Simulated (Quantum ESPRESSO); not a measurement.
## Angle-resolved view of monolayer T-ZrS2, strain -1 %

How far below the vacuum do the levels of monolayer T-ZrS2, strain -1 % lie, and where along the normal do they sit?

Calculated with Quantum ESPRESSO 7.5; DFT, PBEsol, plane waves, ultrasoft GBRV pseudopotentials, scalar-relativistic.

## Step 1: Starting point

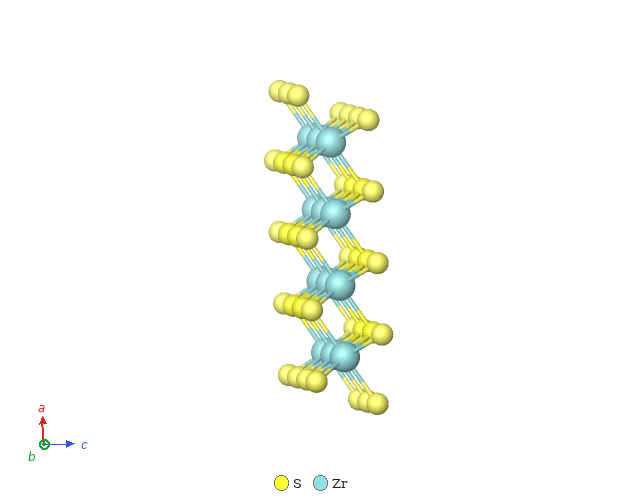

The cell as given, from the side, with the c axis across the page (sulfur yellow, zirconium light teal). 3×2×1 cells are drawn. Some periodic images of atoms are drawn too.

The cell holds 3 atoms: 2 S and 1 Zr. Cell: a = 3.594 Å, b = 3.594 Å, c = 17.916 Å, α = 90.0°, β = 90.0°, γ = 120.0°. It derives from ZrS2. How the cell was made: sheets cut from a layered crystal; 1 sheet; biaxial strain (%): -1. Regions: L1, 1 atom (1 S); L2, 1 atom (1 Zr); L3, 1 atom (1 S). Vacuum lies along c.

## Step 2: Relaxation

Levels and vacuum steps follow bond lengths, so the atoms are relaxed first. A dispersion term is on.

File relax.in:

```
&control
  calculation = 'relax'
  prefix = 'pes'
  outdir = './tmp'
  pseudo_dir = './pp'
  tprnfor = .true.
  nstep = 45
  forc_conv_thr = 0.00117
/
&system
  ibrav = 0
  nat = 3
  ntyp = 2
  ecutwfc = 40.0
  ecutrho = 200.0
  occupations = 'smearing'
  nbnd = 20
  smearing = 'fd'
  degauss = 0.00147
  vdw_corr = 'dft-d3'
  dftd3_version = 4
/
&electrons
  conv_thr = 1.8e-08
  mixing_beta = 0.3
  electron_maxstep = 120
  mixing_mode = 'local-TF'
/
&ions
/
ATOMIC_SPECIES
S 32.0600 s_pbesol_v1.4.uspp.F.UPF
Zr 91.2240 zr_pbesol_v1.uspp.F.UPF
CELL_PARAMETERS angstrom
 3.593699051 0.000000000 0.000000000
 -1.796849525 3.112234671 0.000000000
 0.000000000 0.000000000 17.915640000
ATOMIC_POSITIONS crystal
S 0.333333333 0.666666667 0.581371360
Zr 0.000000000 0.000000000 0.500000000
S 0.666666667 0.333333333 0.418628640
K_POINTS automatic
6 6 1 0 0 0
```

Launch:

```
$ OMP_NUM_THREADS=1 mpirun -n 4 pw.x -nk 4 -in relax.in > relax.out
```

Output:

```text
Program PWSCF v.7.5 starts

     This program is part of the open-source Quantum ESPRESSO suite
     for quantum simulation of materials; please cite
         "P. Giannozzi et al., J. Phys.:Condens. Matter 21 395502 (2009);
         "P. Giannozzi et al., J. Phys.:Condens. Matter 29 465901 (2017);
         "P. Giannozzi et al., J. Chem. Phys. 152 154105 (2020);
          URL
     in publications or presentations arising from this work. More details at

     Parallel version (MPI & OpenMP), running on       4 processor cores
     Number of MPI processes:                 4
     Threads/MPI process:                     1

     MPI processes distributed on     1 nodes
     27110 MiB available memory on the printing compute node when the environment starts

     Current dimensions of program PWSCF are:
     Max number of different atomic species (ntypx) = 10
     Max number of k-points (npk) =  40000
     Max angular momentum in pseudopotentials (lmaxx) =  4
     Message from routine setup:
     using ibrav=0 with symmetry is DISCOURAGED, use correct ibrav instead

     K-points division:     npool     =       4
     Subspace diagonalization in iterative solution of the eigenvalue problem:
     a serial algorithm will be used

     G-vector sticks info
     --------------------
     sticks:   dense  smooth     PW     G-vecs:    dense   smooth      PW
     Sum         649     511    151                64605    46355    7677

     Using Slab Decomposition

     bravais-lattice index     =            0
     lattice parameter (alat)  =       6.7911  a.u.
     unit-cell volume          =    1352.2063 (a.u.)^3
     number of atoms/cell      =            3
     number of atomic types    =            2
     number of electrons       =        24.00
     number of Kohn-Sham states=           20
     kinetic-energy cutoff     =      40.0000  Ry
     charge density cutoff     =     200.0000  Ry
     scf convergence threshold =      1.8E-08
     mixing beta               =       0.3000
     number of iterations used =            8  local-TF  mixing
     energy convergence thresh.=      1.0E-04
     force convergence thresh. =      1.2E-03
     Exchange-correlation= SLA  PW   PSX  PSC
                           (   1   4  10   8   0   0   0)
     nstep                     =           45

     celldm(1)=   6.791107  celldm(2)=   0.000000  celldm(3)=   0.000000
     celldm(4)=   0.000000  celldm(5)=   0.000000  celldm(6)=   0.000000

     crystal axes: (cart. coord. in units of alat)
               a(1) = (   1.000000   0.000000   0.000000 )
               a(2) = (  -0.500000   0.866025   0.000000 )
               a(3) = (   0.000000   0.000000   4.985292 )

     reciprocal axes: (cart. coord. in units 2 pi/alat)
               b(1) = (  1.000000  0.577350 -0.000000 )
               b(2) = (  0.000000  1.154701  0.000000 )
               b(3) = (  0.000000 -0.000000  0.200590 )

     PseudoPot. # 1 for S  read from file:
     ./pp/s_pbesol_v1.4.uspp.F.UPF
     Pseudo is Ultrasoft + core correction, Zval =  6.0
     Generated by new atomic code, or converted to UPF format
     Using radial grid of  907 points,  6 beta functions with:
                l(1) =   0
                l(2) =   0
                l(3) =   1
                l(4) =   1
                l(5) =   2
                l(6) =   2
     Q(r) pseudized with  8 coefficients,  rinner =    1.300   1.300   1.300
                                                       1.300   1.300

     PseudoPot. # 2 for Zr read from file:
     ./pp/zr_pbesol_v1.uspp.F.UPF
     Pseudo is Ultrasoft + core correction, Zval = 12.0
     Generated by new atomic code, or converted to UPF format
     Using radial grid of  887 points,  6 beta functions with:
                l(1) =   0
                l(2) =   0
                l(3) =   1
                l(4) =   1
                l(5) =   2
                l(6) =   2
     Q(r) pseudized with  6 coefficients,  rinner =    1.200   1.200   1.200
                                                       1.200   1.200

     atomic species   valence    mass     pseudopotential
     S                 6.00    32.06000     S ( 1.00)
     Zr               12.00    91.22400     Zr( 1.00)

     12 Sym. Ops., with inversion, found

   Cartesian axes

     site n.     atom                  positions (alat units)
         1        S      tau(   1) = (  -0.0000000   0.5773503   2.8983061  )
         2        Zr     tau(   2) = (   0.0000000   0.0000000   2.4926461  )
         3        S      tau(   3) = (   0.5000000   0.2886751   2.0869861  )

     --------------------------------------------
     DFT-D3 Dispersion Correction (3-body terms):
     --------------------------------------------
       Reference C6 values for interpolation:

         atom   Coordination number   C6
         S          0.000           268.01
         S          0.995           261.99
         S          1.990           251.62
         Zr         0.000          3645.44
         Zr         1.935          1137.36
         Zr         3.911           917.38

       Values used:

         atom   Coordination number  R0_AB[au]  C6      C8
         S          3.194            3.128    251.62  12327.25
         Zr         9.764            3.836    917.38 152111.45
         S          3.194            3.128    251.62  12327.25

         Molecular C6 ( Ry / a.u.^6 ) =      3828.54

     number of k points=     7  Fermi-Dirac smearing, width (Ry)=  0.0015
                       cart. coord. in units 2pi/alat
        k(    1) = (   0.0000000   0.0000000   0.0000000), wk =   0.0555556
        k(    2) = (   0.0000000   0.1924501   0.0000000), wk =   0.3333333
        k(    3) = (   0.0000000   0.3849002   0.0000000), wk =   0.3333333
        k(    4) = (   0.0000000  -0.5773503   0.0000000), wk =   0.1666667
        k(    5) = (   0.1666667   0.2886751   0.0000000), wk =   0.3333333
        k(    6) = (   0.1666667   0.4811252   0.0000000), wk =   0.6666667
        k(    7) = (   0.3333333   0.5773503   0.0000000), wk =   0.1111111

     Dense  grid:    64605 G-vectors     FFT dimensions: (  32,  32, 160)

     Smooth grid:    46355 G-vectors     FFT dimensions: (  27,  27, 144)

     Estimated max dynamical RAM per process >      99.59 MB

     Estimated total dynamical RAM >     351.05 MB

     Initial potential from superposition of free atoms

     starting charge      23.9980, renormalised to      24.0000

     negative rho (up, down):  6.040E-02 0.000E+00
     Starting wfcs are   21 randomized atomic wfcs

     total cpu time spent up to now is        0.8 secs

[...]
atom    3 type  1   force =     0.00000000    0.00000000   -0.00118748

     Total force =     0.001679     Total SCF correction =     0.000093
     Energy error            =      4.3E-06 Ry
     Gradient error          =      1.2E-03 Ry/Bohr

     number of scf cycles    =   2
     number of bfgs steps    =   1

     energy             old  =    -147.5401244821 Ry
     energy             new  =    -147.5401287626 Ry

     CASE: energy            _new < energy            _old

     new trust radius        =       0.0017216811 bohr
     new conv_thr            =       0.0000000002 Ry

ATOMIC_POSITIONS (crystal)
S                0.3333333330        0.6666666670        0.5814684441
Zr              -0.0000000000       -0.0000000000        0.5000000000
S                0.6666666670        0.3333333330        0.4185315559

     XML data file
     NEW-OLD atomic charge density approx. for the potential

[...]
per-process dynamical memory:    56.8 Mb

     Self-consistent Calculation

[...]
Threshold (ethr) on eigenvalues was too large:
     Diagonalizing with lowered threshold

[...]
total energy              =    -147.54013213 Ry
[...]
total energy              =    -147.54013204 Ry
[...]
iteration #  3     ecut=    40.00 Ry     beta= 0.30
     Davidson diagonalization with overlap
     ethr =  1.25E-09,  avg # of iterations =  2.0

[...]
total cpu time spent up to now is       23.3 secs

     total energy              =    -147.54013208 Ry
     estimated scf accuracy    <       0.00000001 Ry

     iteration #  4     ecut=    40.00 Ry     beta= 0.30
     Davidson diagonalization with overlap
     ethr =  4.33E-11,  avg # of iterations =  2.6

     negative rho (up, down):  6.275E-02 0.000E+00

     total cpu time spent up to now is       24.3 secs

     total energy              =    -147.54013208 Ry
     estimated scf accuracy    <          1.9E-09 Ry

     iteration #  5     ecut=    40.00 Ry     beta= 0.30
     Davidson diagonalization with overlap
     ethr =  7.76E-12,  avg # of iterations =  1.9

     negative rho (up, down):  6.275E-02 0.000E+00

     total cpu time spent up to now is       25.2 secs

     total energy              =    -147.54013208 Ry
     estimated scf accuracy    <          7.3E-10 Ry

     iteration #  6     ecut=    40.00 Ry     beta= 0.30
     Davidson diagonalization with overlap
     ethr =  3.06E-12,  avg # of iterations =  2.0

     negative rho (up, down):  6.275E-02 0.000E+00

     total cpu time spent up to now is       26.1 secs

     total energy              =    -147.54013208 Ry
     estimated scf accuracy    <          3.0E-10 Ry

     iteration #  7     ecut=    40.00 Ry     beta= 0.30
     Davidson diagonalization with overlap
     ethr =  1.26E-12,  avg # of iterations =  1.0

     negative rho (up, down):  6.275E-02 0.000E+00

     total cpu time spent up to now is       27.0 secs

     total energy              =    -147.54013208 Ry
     estimated scf accuracy    <          2.7E-10 Ry

     iteration #  8     ecut=    40.00 Ry     beta= 0.30
     Davidson diagonalization with overlap
     ethr =  1.15E-12,  avg # of iterations =  1.0

     negative rho (up, down):  6.275E-02 0.000E+00

     total cpu time spent up to now is       27.9 secs

     total energy              =    -147.54013209 Ry
     estimated scf accuracy    <          2.8E-10 Ry

     iteration #  9     ecut=    40.00 Ry     beta= 0.30
     Davidson diagonalization with overlap
     ethr =  1.15E-12,  avg # of iterations =  2.0

     negative rho (up, down):  6.275E-02 0.000E+00

     total cpu time spent up to now is       28.9 secs

     total energy              =    -147.54013209 Ry
     estimated scf accuracy    <          2.3E-10 Ry

     iteration # 10     ecut=    40.00 Ry     beta= 0.30
     Davidson diagonalization with overlap
     ethr =  9.48E-13,  avg # of iterations =  1.0

     negative rho (up, down):  6.275E-02 0.000E+00

     total cpu time spent up to now is       29.5 secs

     End of self-consistent calculation

          k = 0.0000 0.0000 0.0000 (  5781 PWs)   bands (ev):

[...]
3.4925   3.7222   4.1464   4.4489

          k = 0.0000 0.1925 0.0000 (  5734 PWs)   bands (ev):

[...]
3.3890   4.3669   4.7562   5.2191

          k = 0.0000 0.3849 0.0000 (  5774 PWs)   bands (ev):

[...]
3.6595   5.1139   5.7168   6.0103

          k = 0.0000-0.5774 0.0000 (  5802 PWs)   bands (ev):

   -50.4643 -28.7676 -28.5487 -28.5082 -13.5219 -12.9005  -6.3325  -4.7336
    -4.3294  -4.2841  -3.0911  -2.7409  -0.8741   1.7334   2.1096   3.9383
     4.3658   4.8016   5.4085   6.6400

          k = 0.1667 0.2887 0.0000 (  5769 PWs)   bands (ev):

   -50.4740 -28.6297 -28.5789 -28.4975 -13.6521 -13.2781  -5.2436  -4.9818
    -4.6734  -3.8422  -3.4626  -2.3969   0.2085   0.4904   1.8125   2.8098
     3.4038   5.2475   5.6375   6.1830

          k = 0.1667 0.4811 0.0000 (  5782 PWs)   bands (ev):

   -50.4643 -28.7244 -28.5560 -28.5463 -13.3789 -13.0614  -5.8454  -5.1116
    -4.2720  -4.0143  -3.7268  -3.0447  -0.0170   1.2748   1.9094   3.1805
     4.5029   5.6635   6.1408   6.6877

          k = 0.3333 0.5774 0.0000 (  5769 PWs)   bands (ev):

   -50.4611 -28.6641 -28.6641 -28.5401 -13.1376 -13.1376  -5.2613  -5.2613
    -5.0862  -3.7790  -3.7790  -3.5057   0.6465   1.3620   1.3620   3.6490
     3.6490   6.7630   7.3439   7.3440

     the Fermi energy is    -1.3276 ev

!    total energy              =    -147.54013209 Ry
     estimated scf accuracy    <          1.4E-10 Ry
     smearing contrib. (-TS)   =      -0.00000000 Ry
     internal energy E=F+TS    =    -147.54013209 Ry

     The total energy is F=E-TS. E is the sum of the following terms:
     one-electron contribution =    -635.37348647 Ry
     hartree contribution      =     318.18081170 Ry
     xc contribution           =     -34.42287552 Ry
     ewald contribution        =     204.11967671 Ry
     DFT-D3 Dispersion         =      -0.04425851 Ry

     convergence has been achieved in  10 iterations

     negative rho (up, down):  6.275E-02 0.000E+00

     Forces acting on atoms (cartesian axes, Ry/au):

     atom    1 type  1   force =     0.00000000    0.00000000    0.00075066
     atom    2 type  2   force =     0.00000000   -0.00000000    0.00000000
     atom    3 type  1   force =     0.00000000    0.00000000   -0.00075066

     Total force =     0.001062     Total SCF correction =     0.000030
     Energy error            =      3.3E-06 Ry
     Gradient error          =      7.5E-04 Ry/Bohr

     bfgs converged in   3 scf cycles and   2 bfgs steps
     (criteria: energy <  1.0E-04 Ry, force <  1.2E-03 Ry/Bohr)

     End of BFGS Geometry Optimization

     Final energy             =    -147.5401320868 Ry

     File ./tmp/pes.bfgs deleted, as requested
Begin final coordinates

ATOMIC_POSITIONS (crystal)
S                0.3333333330        0.6666666670        0.5814684441
Zr              -0.0000000000       -0.0000000000        0.5000000000
S                0.6666666670        0.3333333330        0.4185315559
End final coordinates

     XML data file, charge density, pseudopotentials, collected wavefunctions

     Called by init_run:

     Called by electrons:

     Called by c_bands:

     Called by *egterg:

     Called by h_psi:
                                        0.00s GPU  (     298 calls)

     General routines

     Parallel routines

=------------------------------------------------------------------------------=
   JOB DONE.
=------------------------------------------------------------------------------=
Note: The following floating-point exceptions are signalling: IEEE_UNDERFLOW_FLAG
Note: The following floating-point exceptions are signalling: IEEE_UNDERFLOW_FLAG
Note: The following floating-point exceptions are signalling: IEEE_UNDERFLOW_FLAG
Note: The following floating-point exceptions are signalling: IEEE_UNDERFLOW_FLAG
```

It took 30 s on 4 MPI ranks of Arm Neoverse V1, shared host.

Hardly anything moved in the relaxation; the energy changed by under 0.2 meV an atom.

A gap read on the k-mesh alone can miss the band edges.

This step gave:

- free energy: -2007.3858 eV
- Fermi energy: -1.328 eV
- gap on the k-mesh: 0.9163 eV

[end of part 1 of 3]

[Logs are printed without paths, hosts, clocks, repeated set-up lines and the standing remarks that a program may print on its own settings, such as how far it seeks lower states.]

[Hosts, paths, dates, database ids (printed as entryN), source tags and the programs' standing remarks are cut or masked in the printed files.]

[Maps of the electrostatic potential energy from the unnamed code leave out the sawtooth potential of an applied field or a dipole correction, so their vacuum need not be flat; work functions include it.]
